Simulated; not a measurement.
# Al2Si3N: the cost of one run

Method: DFT PBE, scalar-relativistic, plane waves, PAW.

**1. Starting point**

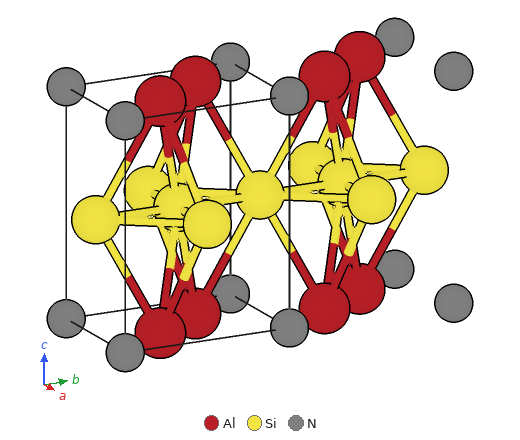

The starting structure, seen slightly off an axis (aluminium red, silicon yellow, nitrogen grey). 1×2×1 cells are drawn. Atoms on the faces are drawn again on the opposite ones.

As a file:

```cif
data_structure
_symmetry_space_group_name_H-M 'P6/mmm'
_symmetry_Int_Tables_number 191
_cell_length_a 4.7494
_cell_length_b 4.7494
_cell_length_c 4.8153
_cell_angle_alpha 90.000
_cell_angle_beta 90.000
_cell_angle_gamma 120.000
_cell_volume 94.06
loop_
_atom_site_label
_atom_site_type_symbol
_atom_site_symmetry_multiplicity
_atom_site_Wyckoff_symbol
_atom_site_fract_x
_atom_site_fract_y
_atom_site_fract_z
_atom_site_occupancy
Al1 Al 2 c 0.66667 0.33333 0.00000 1
Si1 Si 3 g 0.00000 0.50000 0.50000 1
N1 N 1 a 0.00000 0.00000 0.00000 1
```

It is the end of an earlier relaxation with the same method, from a database cell with other species swapped in; it is a trial structure. At a tolerance of 0.05 Å it has space group P6/mmm (No. 191); it has 15.68 Å³/atom, an uncorrected energy of +0.92 eV/atom over the elements.

**2. Bands, states and charges**

Input file input.yaml:

```yaml
crystal:
  lattice:
    - [4.7493561702, 0.0, 0.0]
    - [-2.3746780851, 4.113063095, 0.0]
    - [0.0, 0.0, 4.8152908022]
  atoms:
    - { symbol: Al, position: [0.6666666667, 0.3333333333, 0.0] }
    - { symbol: Al, position: [0.3333333333, 0.6666666667, 0.0] }
    - { symbol: Si, position: [0.0, 0.5, 0.5] }
    - { symbol: Si, position: [0.5, 0.5, 0.5] }
    - { symbol: Si, position: [0.5, 0.0, 0.5] }
    - { symbol: "N", position: [0.0, 0.0, 0.0], spin: 0.89 }
basis:
  ecutwfc: 420
kpoints:
  mp_grid: { grid: [12, 12, 8] }
  band_path:
    path:
      - [[0.0, 0.0, 0.0], [0.5, 0.0, 0.0], [0.33333333, 0.33333333, 0.0], [0.0, 0.0, 0.0], [0.0, 0.0, 0.5], [0.5, 0.0, 0.5], [0.33333333, 0.33333333, 0.5], [0.0, 0.0, 0.5]]
      - [[0.5, 0.0, 0.5], [0.5, 0.0, 0.0]]
      - [[0.33333333, 0.33333333, 0.5], [0.33333333, 0.33333333, 0.0]]
    npoints: 14
hamiltonian:
  xc: pbe
scf:
  occupations: { method: gaussian, width: 0.1 }
  n_extra_bands: 15
output:
  forces: true
  stress: true
  eigenvalues: true
  populations: true
  dos: { projected: true, de: 0.02, nscf_kmesh: { grid: [15, 15, 10] } }
  bader: true
  write_density: true
  write_potential: true
  elf: true
  volumetric_format: npy
magnetization:
  spin_polarized: true
checkpoint:
  read: start.run
  write: ck
  compress: false
  write_wavefunctions: false
  write_every: 100000
```

Launch:

```
$ dft run input.yaml --threads 1 --pin off --max-ram 2560MiB --backend cpu --events-out ev --progress --plain --runs-dir out
```

Q: Estimate wall time and peak memory on 1 thread of Arm Neoverse V1, shared host.

About 1.8 min, with a peak of 0.59 GiB.
